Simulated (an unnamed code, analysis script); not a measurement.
# Energy of Co against its magnetic moment

Cobalt (Co), hexagonal, space group P6₃/mmc (No. 194), a = 2.507 Å and c = 4.070 Å. The total spin moment was held at a series of values (the cell holds 2 atoms), computed with PBE in the unnamed code (a plane-wave cutoff of 420 eV and 18 × 18 × 10 k-points). The second plot shows the slope dE/dM, which is the magnetic field needed to hold each moment. Energies count from the state without a moment.

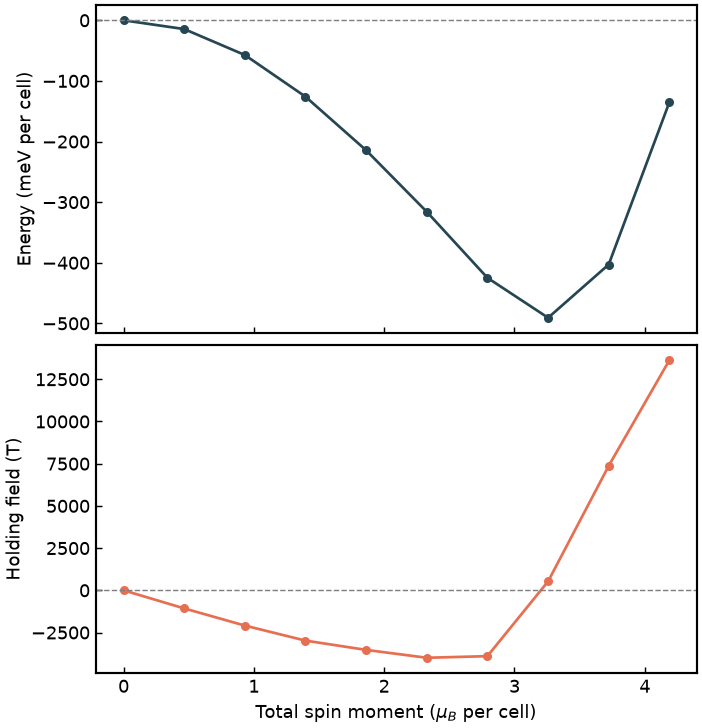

The energy falls as soon as a moment forms, so the state without spin is unstable, as by Stoner's criterion. A run with a free moment settles at 3.22 μB per cell, where the slope vanishes. The lowest point of the curve is 491 meV below the state without spin. Holding 4.19 μB would take about 14000 T, far more than any laboratory magnet gives. The real crystal is a ferromagnet.

Wall times in the study that this comes from, which may hold more runs than are used here (unnamed code, Co, 2 atoms, k-mesh 18×18×10, cutoff 420 eV), on shared hosts:

| run | level | hardware | runs | wall time |
| --- | --- | --- | --- | --- |
| SCF, from a saved state | PBE, spin-polarised | 2 threads of Arm Neoverse V1 | 1 | 6.5 s |
| SCF | PBE | 1 thread of Arm Neoverse V1 | 2 | 5.1 to 6.3 s each |
| SCF | PBE, spin-polarised | 1 thread of Arm Neoverse V1 | 13 | 12 to 23 s each |

Each time is that of one step. Some steps read the files of earlier runs, which need not all be listed here.
